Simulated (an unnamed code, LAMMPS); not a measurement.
## Glassy 61P2O5-28SrO-11Al2O3 (mol %) (97 atoms): cheaper and dearer calculations compared

One fixed geometry of glassy 61P2O5-28SrO-11Al2O3 (mol %) (97 atoms) is solved on a ladder of settings. A setting counts as converged where the r.m.s. difference of forces stays under 1 % of the r.m.s. force.

Method: Kohn-Sham DFT, PBE, PAW (set soft_2), plane waves, in the unnamed code.

## Step 1: The structure

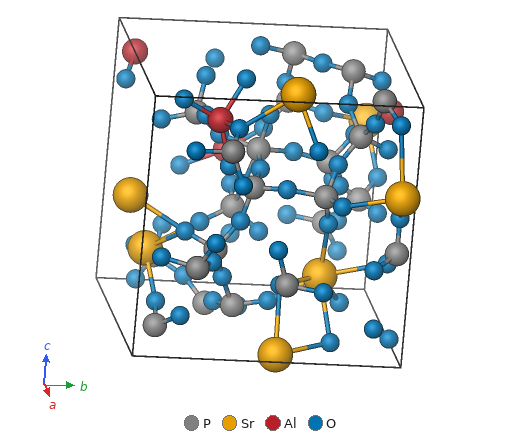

Start, viewed slightly off an axis; phosphorus grey, strontium orange, aluminium red, oxygen blue. Bonds to atoms that aren't drawn are left out. Some periodic images of atoms are drawn too.

The cell holds 97 atoms: 22 P, 5 Sr, 4 Al and 66 O. Cell: a = 11.092 Å, b = 11.092 Å, c = 11.092 Å, α = 90.0°, β = 90.0°, γ = 90.0°. 97 atoms (22 P, 5 Sr, 4 Al, 66 O) placed at random at 2.77 g/cm³, melted at 4000 K for 10 ps at fixed volume with the Morse and Coulomb pair potential with partial charges (Pedone, Malavasi, Menziani, Cormack and Segre, J. Phys. Chem. B 110, 11780 (2006)). Quenched from 4000 K to 300 K at 500 K/ps and fixed volume, held 10 ps at zero pressure.

What the set-up can't give: The quench rate of 500 K/ps is orders of magnitude faster than experiment, which tends to freeze in extra defects. The network of bonds at the start is that of the classical potential that made the cell, and needn't be the one that DFT or experiment would give. Only the Γ point is sampled in the main run, in a cell whose shortest periodic width is 11 Å.

## Step 2: Making the structure

A classical potential makes the cell, at a small fraction of what the same run would cost in DFT.

This step: classical MD, Morse and Coulomb pair potential with partial charges (Pedone, Malavasi, Menziani, Cormack and Segre, J. Phys. Chem. B 110, 11780 (2006)) (LAMMPS 22 Jul 2025 - Update 4).

The input, in.lmp:

```
# melt-quench of P22Sr5Al4O66
units metal
atom_style charge
boundary p p p
region box block 0 11.0979 0 11.0979 0 11.0979
create_box 4 box
mass 1 30.9738   # P
mass 2 87.6200   # Sr
mass 3 26.9815   # Al
mass 4 15.9990   # O
create_atoms 1 random 22 107768 NULL overlap 1.5 maxtry 2000
create_atoms 2 random 5 107775 NULL overlap 1.5 maxtry 2000
create_atoms 3 random 4 107782 NULL overlap 1.5 maxtry 2000
create_atoms 4 random 66 107789 NULL overlap 1.5 maxtry 2000
pair_style hybrid/overlay pedone 5.5 coul/long 8.0
pair_coeff * * coul/long
pair_coeff 1 4 pedone 0.831326 2.585833 1.800790 1   # P-O
pair_coeff 2 4 pedone 0.019623 1.886000 3.328330 3   # Sr-O
pair_coeff 3 4 pedone 0.361581 1.900442 2.164818 0.9   # Al-O
pair_coeff 4 4 pedone 0.042395 1.379316 3.618701 22   # O-O
set type 1 charge 3
set type 2 charge 1.2
set type 3 charge 1.8
set type 4 charge -1.2
kspace_style pppm 1.0e-4
neigh_modify delay 0 every 1 check yes
thermo_style custom step time temp pe press density
thermo_modify norm yes
timestep 0.002
thermo 100
min_style cg
minimize 1e-4 1e-4 200 2000
reset_timestep 0
velocity all create 4000 107769 mom yes dist gaussian
# [... 11 lines left out ...]
fix md all nvt temp 4000 300 0.2
run 3700 post no
unfix md
thermo 1666
fix md all npt temp 300 300 0.2 iso 0 0 2
run 5000 post no
unfix md
write_dump all custom glass.dump id type xs ys zs modify sort id
```

On the command line:

```bash
$ lmp -in in.lmp -log none -nocite
```

Numbers of over 12 decimals in the logs are rounded to 6 here.

The log of the run:

```text
LAMMPS (22 Jul 2025 - Update 4)
Created orthogonal box = (0 0 0) to (11.0979 11.0979 11.0979)
Created 22 atoms
Created 5 atoms
Created 4 atoms
Created 66 atoms
PPPM initialization ...
  G vector (1/distance) = 0.38071723
  grid = 12 12 12
  estimated relative force accuracy = 8.0334401e-05
   Step          Time           Temp          PotEng         Press         Density
         0   0              0             -3.9257455      667345.26      2.773994
       100   0.2            0             -20.012813      14709.358      2.773994
       101   0.202          0             -20.014648      14823.591      2.773994
[... 19 lines left out ...]
[... 2 lines left out ...]
   Step          Time           Temp          PotEng         Press         Density
[... 12 lines left out ...]
   Step          Time           Temp          PotEng         Press         Density
[... 1 line left out ...]
      9996   19.992         279.10345     -20.225953      3456.0462      2.8110692
     11662   23.324         324.99492     -20.228706     -7625.8685      2.7669949
     13328   26.656         256.75758     -20.231423     -10398.8        2.7703953
     14700   29.4           283.14648     -20.230749      51.812768      2.7781644
```

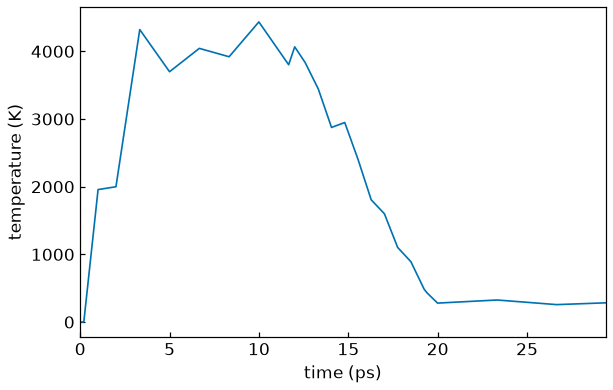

Temperature against time.

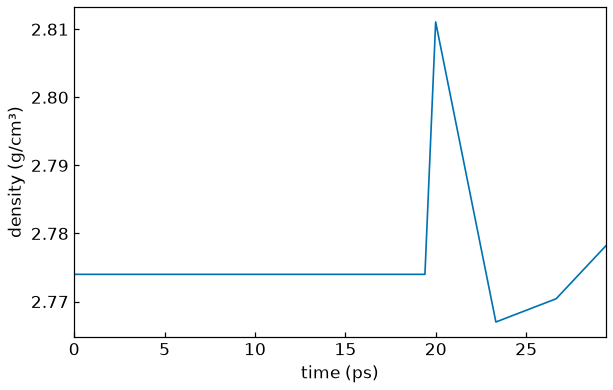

Density against time.

## Step 3: Plane-wave single point

This run is the reference for what follows, at a cutoff of 420 eV.

The input, input.yaml:

```yaml
crystal:
  lattice:
    - [11.09234, 0.0, 0.0]
    - [0.0, 11.09234, 0.0]
    - [0.0, 0.0, 11.09234]
  atoms:
    - { symbol: P, position: [0.42168, 0.49255, 0.64361] }
    - { symbol: P, position: [0.22494, 0.91284, 0.40971] }
    - { symbol: P, position: [0.44825, 0.81542, 0.96527] }
    - { symbol: P, position: [0.09013, 0.64054, 0.73732] }
    - { symbol: P, position: [0.9796, 0.30938, 0.7935] }
    - { symbol: P, position: [0.69205, 0.44258, 0.57523] }
    - { symbol: P, position: [0.31883, 0.35939, 0.0155] }
    - { symbol: P, position: [0.13614, 0.18466, 0.13593] }
    - { symbol: P, position: [0.83237, 0.97508, 0.38557] }
    - { symbol: P, position: [0.58268, 0.42027, 0.08921] }
    - { symbol: P, position: [0.94626, 0.22133, 0.33217] }
    - { symbol: P, position: [0.02591, 0.82325, 0.25865] }
    - { symbol: P, position: [0.72288, 0.11785, 0.04063] }
    - { symbol: P, position: [0.78094, 0.70154, 0.57711] }
    - { symbol: P, position: [0.95757, 0.55678, 0.28459] }
    - { symbol: P, position: [0.68783, 0.32335, 0.33172] }
    - { symbol: P, position: [0.3599, 0.76728, 0.58895] }
    - { symbol: P, position: [0.40475, 0.25408, 0.76909] }
    - { symbol: P, position: [0.30196, 0.43487, 0.38559] }
    - { symbol: P, position: [0.8416, 0.87812, 0.97168] }
    - { symbol: P, position: [0.24491, 0.6217, 0.96469] }
    - { symbol: P, position: [0.6465, 0.83222, 0.77404] }
    - { symbol: Sr, position: [0.56218, 0.01021, 0.48761] }
    - { symbol: Sr, position: [0.00352, 0.95084, 0.64847] }
    - { symbol: Sr, position: [0.91185, 0.54421, 0.00337] }
    - { symbol: Sr, position: [0.43869, 0.10172, 0.25111] }
    - { symbol: Sr, position: [0.64381, 0.72618, 0.23497] }
    - { symbol: Al, position: [0.70129, 0.2973, 0.83082] }
    - { symbol: Al, position: [0.04805, 0.43148, 0.52751] }
    - { symbol: Al, position: [0.04541, 0.06283, 0.88649] }
    - { symbol: Al, position: [0.32108, 0.98834, 0.7793] }
    - { symbol: O, position: [0.89771, 0.09169, 0.35382] }
    - { symbol: O, position: [0.02326, 0.47907, 0.19967] }
    - { symbol: O, position: [0.4402, 0.5207, 0.7837] }
    - { symbol: O, position: [0.22089, 0.09796, 0.19875] }
    - { symbol: O, position: [0.7204, 0.96046, 0.31398] }
    - { symbol: O, position: [0.81419, 0.19334, 0.10808] }
    - { symbol: O, position: [0.36931, 0.35197, 0.6796] }
    - { symbol: O, position: [0.82527, 0.55181, 0.24467] }
    - { symbol: O, position: [0.31874, 0.53663, 0.29861] }
    - { symbol: O, position: [0.99733, 0.88648, 0.14275] }
    - { symbol: O, position: [0.1784, 0.01608, 0.8192] }
    - { symbol: O, position: [0.60418, 0.94478, 0.71692] }
    - { symbol: O, position: [0.26208, 0.80487, 0.49461] }
    - { symbol: O, position: [0.48396, 0.79431, 0.53522] }
    - { symbol: O, position: [0.56085, 0.48337, 0.60913] }
    - { symbol: O, position: [0.34563, 0.85739, 0.69544] }
    - { symbol: O, position: [0.00087, 0.68802, 0.27474] }
    - { symbol: O, position: [0.82328, 0.29508, 0.32081] }
    - { symbol: O, position: [0.53187, 0.26853, 0.79796] }
    - { symbol: O, position: [0.81899, 0.97691, 0.5183] }
    - { symbol: O, position: [0.19261, 0.61022, 0.83647] }
    - { symbol: O, position: [0.07477, 0.35652, 0.88293] }
    - { symbol: O, position: [0.65878, 0.38635, 0.98048] }
    - { symbol: O, position: [0.98712, 0.17124, 0.79183] }
    - { symbol: O, position: [0.76336, 0.558, 0.59343] }
    - { symbol: O, position: [0.13615, 0.98961, 0.47157] }
    - { symbol: O, position: [0.03697, 0.22149, 0.22707] }
    - { symbol: O, position: [0.68689, 0.40689, 0.44316] }
    - { symbol: O, position: [0.28175, 0.48906, 0.99888] }
    - { symbol: O, position: [0.70213, 0.74866, 0.67969] }
    - { symbol: O, position: [0.22943, 0.2868, 0.09118] }
    - { symbol: O, position: [0.93145, 0.87982, 0.34709] }
    - { symbol: O, position: [0.71858, 0.34225, 0.66171] }
    - { symbol: O, position: [0.82166, 0.75818, 0.03206] }
    - { symbol: O, position: [0.7559, 0.86486, 0.85739] }
    - { symbol: O, position: [0.00118, 0.27354, 0.44565] }
    - { symbol: O, position: [0.57876, 0.55144, 0.11181] }
    - { symbol: O, position: [0.76956, 0.98365, 0.04004] }
    - { symbol: O, position: [0.99596, 0.35647, 0.66872] }
    - { symbol: O, position: [0.37343, 0.12968, 0.72842] }
    - { symbol: O, position: [0.07938, 0.13386, 0.0256] }
    - { symbol: O, position: [0.54712, 0.79102, 0.86778] }
    - { symbol: O, position: [0.11975, 0.77134, 0.70558] }
    - { symbol: O, position: [0.85706, 0.34529, 0.8465] }
    - { symbol: O, position: [0.9523, 0.92997, 0.91311] }
    - { symbol: O, position: [0.35176, 0.71398, 0.9635] }
    - { symbol: O, position: [0.59873, 0.13223, 0.09634] }
    [... 13 atom lines left out ...]
    - { symbol: O, position: [0.63305, 0.36618, 0.21115] }
    - { symbol: O, position: [0.36325, 0.6327, 0.62298] }
    - { symbol: O, position: [0.34217, 0.28661, 0.8932] }
    - { symbol: O, position: [0.34112, 0.31167, 0.33273] }
    - { symbol: O, position: [0.96236, 0.51352, 0.41745] }
    - { symbol: O, position: [0.39446, 0.93267, 0.91749] }
kpoints:
  mp_grid: { grid: [1, 1, 1] }
hamiltonian:
  xc: pbe
scf:
  occupations: { method: fixed }
output:
  forces: true
  stress: true
  populations: true
  dos:
    method: { smearing: { sigma: 0.1 } }
    de: 0.1
    projected: { site_lists: { Al: [Al], O: [O], P: [P], Sr: [Sr] } }
  eigenvalues: true
  write_density: true
  write_potential: true
  volumetric_format: npy
  elf: true
```

On the command line:

```bash
$ dft run input.yaml --threads 4 --pin off --max-ram 8192MiB --backend cpu --events-out ev --progress --plain --runs-dir out
```

The log of the run:

```text
Engine: dft, x86_64-unknown-linux-gnu
Pseudopotentials: kind: paw
Pseudopotential: P, paw, valence charge 5, recommended cutoff 420 eV (normal), P.paw
Pseudopotential: Sr, paw, valence charge 10, recommended cutoff 420 eV (normal), Sr.paw
Pseudopotential: Al, paw, valence charge 3, recommended cutoff 420 eV (normal), Al.paw
Pseudopotential: O, paw, valence charge 6, recommended cutoff 420 eV (normal), O.paw
Functional definition: PBE
  parameter kappa = 0.804
  parameter beta = 0.066725
  exchange = pbe_x(kappa = kappa, mu = beta*pi^2/3)
  correlation = pbe_c(beta = beta)
Crystal: 97 atoms, lattice volume = 1364.802 Å³
Basis set: ecut = 420 eV, 26745 PW (Γ), exchange–correlation on 150×150×150 points (8 copies of the dense FFT grid, shifted against one another)
Bands: 381, of which v1, the nominal top of the filled ones, is band 284 counted from 1 (283 counted from 0)
Symmetry: 1 space group operations
Space group: P1 (ITA 1), of the structure as read, at distance tolerance 1.1e-4 Å
k-points: 1
Non-local potential: P, projectors of the file, l = 0: 2, l = 1: 2, l = 2: 2
Non-local potential: Sr, projectors of the file, l = 0: 3, l = 1: 2, l = 2: 2
Non-local potential: Al, projectors of the file, l = 0: 2, l = 1: 2, l = 2: 1
Non-local potential: O, projectors of the file, l = 0: 2, l = 1: 2, l = 2: 1
PAW form: soft (Blöchl's): semilocal exchange-correlation on the pseudo side does not see the compensation charge
PAW one-centre angular grid: P, 110 points (default); XC on 64 Gauss nodes
PAW one-centre angular grid: Sr, 110 points (default); XC on 64 Gauss nodes
PAW one-centre angular grid: Al, 110 points (default); XC on 64 Gauss nodes
PAW one-centre angular grid: O, 110 points (default); XC on 64 Gauss nodes
Initial density: superposition of atomic densities (neutral atoms: chi_scale 0, normalization atom), corrected by the library's trained network
Initial wavefunctions: pseudopotential atomic-orbital guess
Functional: x = pbe(κ = 0.804, μ = 0.219515), c = pbe(β = 0.066725)
SCF iter   1: F=—  HF=-73988.582599 eV  |F-HF|=—  |Δ(HF+E_count)|=         —  Δρ=5.91e-3  dr2=9.14e-1  ethr=1.77e-3  ⟨swp⟩=8.0  Hψ=1558  notcnv=0  defer=95
preconditioner: auto → Resta (q_TF=auto, 2.357 Å⁻¹)  ε∞=3.1  [insulator: Δε(μ)=2.227 eV  Ē_g=16.282 eV  n_scr=304 (ndim 8)  ℏωp=23.7 eV  f_vac=0.171  ε∞_Penn≈3.1]
SCF iter   2: F=—  HF=-73988.355980 eV  |F-HF|=—  |Δ(HF+E_count)|=   2.27e-1  Δρ=3.10e-3  dr2=2.17e-1  ethr=1.61e-4  ⟨swp⟩=3.0  Hψ=682  notcnv=0  defer=95
SCF iter   3: F=—  HF=-73988.299594 eV  |F-HF|=—  |Δ(HF+E_count)|=   5.64e-2  Δρ=1.39e-3  dr2=6.88e-2  ethr=3.82e-5  ⟨swp⟩=3.0  Hψ=662  notcnv=0  defer=95
SCF iter   4: F=—  HF=-73988.276317 eV  |F-HF|=—  |Δ(HF+E_count)|=   2.33e-2  Δρ=7.23e-4  dr2=8.29e-3  ethr=1.21e-5  ⟨swp⟩=4.0  Hψ=531  notcnv=0  defer=95
SCF iter   5: F=—  HF=-73988.275288 eV  |F-HF|=—  |Δ(HF+E_count)|=   1.03e-3  Δρ=4.25e-4  dr2=2.30e-3  ethr=1.46e-6  ⟨swp⟩=3.0  Hψ=667  notcnv=0  defer=95
SCF iter   6: F=—  HF=-73988.275148 eV  |F-HF|=—  |Δ(HF+E_count)|=   1.40e-4  Δρ=1.33e-4  dr2=2.24e-4  ethr=4.04e-7  ⟨swp⟩=3.0  Hψ=538  notcnv=0  defer=95
SCF iter   7: F=—  HF=-73988.275166 eV  |F-HF|=—  |Δ(HF+E_count)|=   1.80e-5  Δρ=6.62e-5  dr2=5.53e-5  ethr=3.94e-8  ⟨swp⟩=3.0  Hψ=613  notcnv=0  defer=95
SCF iter   8: F=—  HF=-73988.272832 eV  |F-HF|=—  |Δ(HF+E_count)|=   2.33e-3  Δρ=1.66e-5  dr2=4.25e-6  ethr=9.73e-9  ⟨swp⟩=3.0  Hψ=609  notcnv=0  defer=94
SCF iter   9: F=—  HF=-73988.272836 eV  |F-HF|=—  |Δ(HF+E_count)|=   3.53e-6  Δρ=1.05e-5  dr2=1.30e-6  ethr=7.48e-10  ⟨swp⟩=3.0  Hψ=561  notcnv=0  defer=94
SCF iter  10: F=—  HF=-73988.272836 eV  |F-HF|=—  |Δ(HF+E_count)|=   1.38e-7  Δρ=4.55e-6  dr2=2.78e-7  ethr=2.29e-10  ⟨swp⟩=3.0  Hψ=641  notcnv=0  defer=94
SCF iter  11: F=-73988.272836 eV  HF=-73988.272836 eV  |F-HF|=1.52e-8  |Δ(HF+E_count)|=   7.70e-8  Δρ=1.29e-6  dr2=2.73e-8  ethr=1.76e-11  ⟨swp⟩=33.0  Hψ=4821  notcnv=0
SCF 1 converged in 11 iterations: F = -73988.272836 eV  dr2 = 2.73e-8
  greatest PAW one-centre occupation: 0.987 electrons in one spin orbital (limit 2), on the Sr atom at site 23 (counted from 0), in its partial waves of l = 0
SCF converged after 11 iterations
Free energy (F): -73988.272836 eV
Harris-Foulkes:  -73988.272836 eV  (|F-HF|=1.52e-8)
Internal energy: -73988.272836 eV  (E = F + TS)
E sigma→0 (E₀):  -73988.272836 eV
Fermi energy:    5.324507 eV
--- Per-component energies (eV) ---
  E_band       = -3119.155028
  E_kinetic    = 14801.109576
  E_local      = -41166.190998  (includes V_loc(G=0)·N_el)
  E_nonlocal   = 4889.514612
  E_hartree    = 14849.115298
  E_xc         = -7297.830251
  E_vxc        = -8541.629177  (∫ρ·V_xc dr)
  E_paw        = -38348.762230  (= ΣΔE_a)
  E_vpaw       = -2800.363311  (= ΣTr[D̂ρ^β])
  E_aug_tail   = 0.167165  (compensation charges beyond the density's cutoff)
  E_ewald      = -21715.396008
  E_smearing   = -0.000000  (= −TS)
  E_closure    = -0.000000  (closes the sum)
  Σ components = -73988.272836   (vs F -73988.272836, Δ=0.00e0)
--- Forces (eV/Å), atoms counted from 1 ---
  atom   1  P     -1.03292432     0.70670945     2.25112418
  atom   2  P      0.16108916     0.19564838     2.96081989
  atom   3  P     -0.01388071     3.15574213     1.88885163
  atom   4  P     -2.14105413     2.34361103    -0.59170440
  atom   5  P      2.89700686     2.26039499     2.84431583
  atom   6  P     -3.19206099     0.70180929     3.46886414
  atom   7  P      1.62846265    -0.90705956    -2.27418651
  atom   8  P      2.39551142    -4.49268465     0.01810674
  atom   9  P      0.13257696    -2.46410153    -0.00094664
  atom  10  P      1.39621688     2.07328427    -2.23711022
  atom  11  P     -0.37003717     1.27933133     3.24598089
  atom  12  P     -2.89918769     1.76690096    -3.32398428
  atom  13  P      0.92373582     2.93875401     3.79922265
  atom  14  P      3.62228603     1.17230700    -5.43153841
[...]
atom  96  O     -0.57532686     0.84168734     0.28162542
  atom  97  O     -0.59911733     0.35976199    -0.00151888
  max |Σ_I F_I| component: 1.47e-4 eV/Å
--- Stress (GPa, compression-positive) ---
        3.134568      -0.398846       0.348497
       -0.398845       2.692421      -0.396300
        0.348502      -0.396301       1.670830
  P = ⅓ Tr σ = 2.4993 GPa (24.993 kbar)
--- Band table (eV) ---
  k-point 0: bands = ["-31.1425", "-30.2054", "-30.1134", "-29.4828", [... 365 levels ...], "12.8919", "12.9256", "12.9352", "12.9623", "13.0339", "13.0910", "13.1123", "13.1471", "13.2475", "13.3065", "13.3414", "13.3630"]
--- Löwdin populations: 97 sites ---
  site symbol       q [e]
     0      P      2.8846
     1      P      2.7606
     2      P      2.7546
[...]
96      O      6.7958
  spilling = 0.017045 (of n_electrons = 568.000000)
```

Run time: 59 s. Hardware: 4 threads of AMD EPYC 7R43, shared host; peak memory 1.8 GiB.

The column dr2 measures how far the density is from self-consistency, as an energy; F and HF (Harris–Foulkes) agree once it is small.

Numbers from this run:

* free energy: -73988.2728 eV
* free energy per atom: -762.7657 eV/atom
* SCF cycles: 11
* pressure: 2.499 GPa
* r.m.s. force component: 1.627 eV/Å
* longest force: 6.633 eV/Å
* Fermi energy: 5.325 eV
* gap (highest filled to lowest empty level): 0.9929 eV
* spilling of the projection: 0.01705

The r.m.s. force component of 1.6 eV/Å and the pressure of 2.5 GPa set the scale for the differences below.

## Step 4: Own harder PAW set (930 eV)

Another set of potentials is tried, to see how much of the result hangs on them. The valence count goes from 568 to 600 electrons, so the frozen core changes too. Besides, the cutoff goes from 420 to 930 eV.

This step: Kohn-Sham DFT, PBE, PAW (dft set), plane waves (unnamed code).

input.yaml, the sections that differ from step 3:

```yaml
hamiltonian:
  xc: pbe
  pseudopotentials: { kind: paw, source: dft }
output:
  forces: true
  stress: true
  populations: true
  dos:
    method: { smearing: { sigma: 0.08 } }
    de: 0.1
    projected: { site_lists: { Al: [Al], O: [O], P: [P], Sr: [Sr] } }
  eigenvalues: true
# crystal, kpoints, scf: as in step 3
```

The log of the run:

```text
[...]
Crystal: 97 atoms, lattice volume = 1364.802 Å³
Basis set: ecut = 930 eV, 87703 PW (Γ), exchange–correlation on 250×250×250 points (8 copies of the dense FFT grid, shifted against one another)
Bands: 397, of which v1, the nominal top of the filled ones, is band 300 counted from 1 (299 counted from 0)
Symmetry: 1 space group operations
[...]
k-points: 1
[...]
SCF iter   1: F=—  HF=-81645.317707 eV  |F-HF|=—  |Δ(HF+E_count)|=         —  Δρ=1.26e-1  dr2=4.00e2  ethr=3.10e-3  ⟨swp⟩=6.0  Hψ=1628  notcnv=0  defer=93
[...]
SCF iter  13: F=—  HF=-81565.897598 eV  |F-HF|=—  |Δ(HF+E_count)|=   2.73e-7  Δρ=3.60e-6  dr2=1.79e-7  ethr=3.66e-10  ⟨swp⟩=3.0  Hψ=539  notcnv=0  defer=95
SCF iter  14: F=-81565.897598 eV  HF=-81565.897598 eV  |F-HF|=1.31e-8  |Δ(HF+E_count)|=   1.40e-7  Δρ=2.03e-6  dr2=4.65e-8  ethr=1.67e-11  ⟨swp⟩=22.0  Hψ=3335  notcnv=0
SCF 1 converged in 14 iterations: F = -81565.897598 eV  dr2 = 4.65e-8
[...]
SCF converged after 14 iterations
Free energy (F): -81565.897598 eV
[...]
Internal energy: -81565.897598 eV  (E = F + TS)
E sigma→0 (E₀):  -81565.897598 eV
Fermi energy:    5.414268 eV
[...]
Σ components = -81565.897598   (vs F -81565.897598, Δ=0.00e0)
--- Forces (eV/Å), atoms counted from 1 ---
  atom   1  P     -1.02138512     0.70217500     2.26030823
  atom   2  P      0.15586227     0.20450883     2.97970068
  atom   3  P     -0.01200093     3.16573929     1.89424872
  atom   4  P     -2.15014216     2.34992941    -0.58558831
[...]
atom  97  O     -0.60142150     0.35396251     0.00224386
  max |Σ_I F_I| component: 5.40e-5 eV/Å
--- Stress (GPa, compression-positive) ---
        3.110255      -0.396391       0.349891
       -0.396391       2.673252      -0.397375
        0.349892      -0.397375       1.646319
  P = ⅓ Tr σ = 2.4766 GPa (24.766 kbar)
--- Band table (eV) ---
[...]
--- Löwdin populations: 97 sites ---
  site symbol       q [e]
     0      P      2.9003
     1      P      2.7710
     2      P      2.7670
[...]
96      O      6.7903
  spilling = 0.015285 (of n_electrons = 600.000000)
```

It took 2.7 min on 4 threads; peak memory 5.6 GiB; 9.9 min of CPU time.

Keys that differ from the reference: hamiltonian.pseudopotentials.kind = "paw" and hamiltonian.pseudopotentials.source = "dft".

Forces differ from the reference by 7.6 meV/Å r.m.s., 0.47 % of their size; the pressure by -0.023 GPa and the gap by -0.0076 eV. It took 2.7 min and 14 cycles; the reference's time can't be set against it, since the two runs asked for unlike analyses.

[end of part 1 of 3]

[Logs are printed without paths, hosts, clocks, repeated set-up lines and the standing remarks that a program may print on its own settings, such as how far it seeks lower states.]

[Hosts, paths, dates, database ids (printed as entryN), source tags and the programs' standing remarks are cut or masked in the printed files.]
